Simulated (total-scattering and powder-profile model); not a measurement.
# Peak width and particle size: EuClF

EuClF (space group P4/nmm, No. 129); a = 4.084 Å and c = 6.979 Å (computed by DFT). The scattering of neutrons by spheres cut from this crystal, 1.6, 2 and 2.4 nm across, was summed over all pairs of atoms (Debye's formula). The particles keep the crystal's positions; real surfaces would relax.

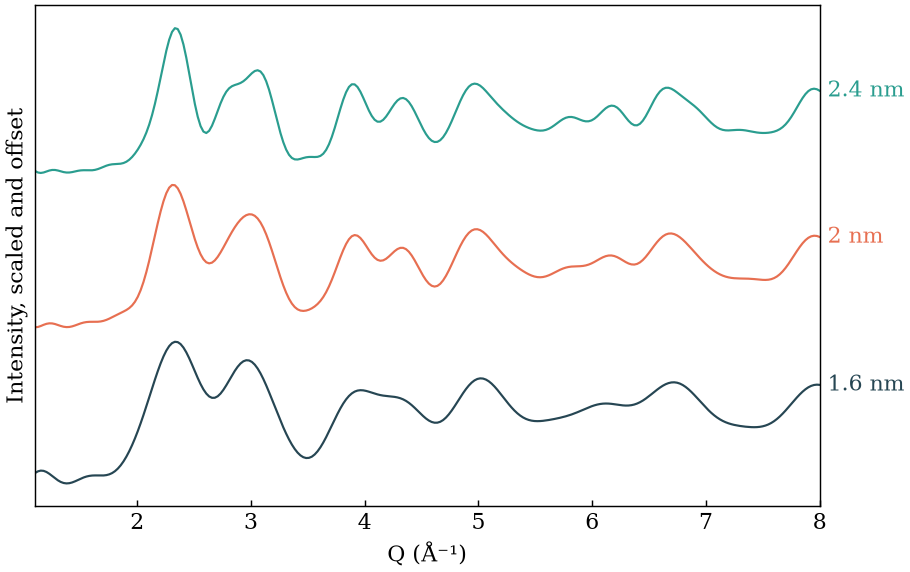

The strongest peak of the largest particle stands at 2.33 Å⁻¹. Its width at half height, counted from the valleys beside it, shrinks from 0.45 Å⁻¹ at 1.6 nm to 0.30 Å⁻¹ at 2.4 nm. A sphere of diameter D gives peaks about 7/D wide, 0.29 Å⁻¹ for 2.4 nm. The smallest particle has only 105 atoms, the largest 391. With so few, the lines of the crystal become broad humps. The structure is taken as given: this run doesn't tell whether it is the form that the compound takes at room conditions.
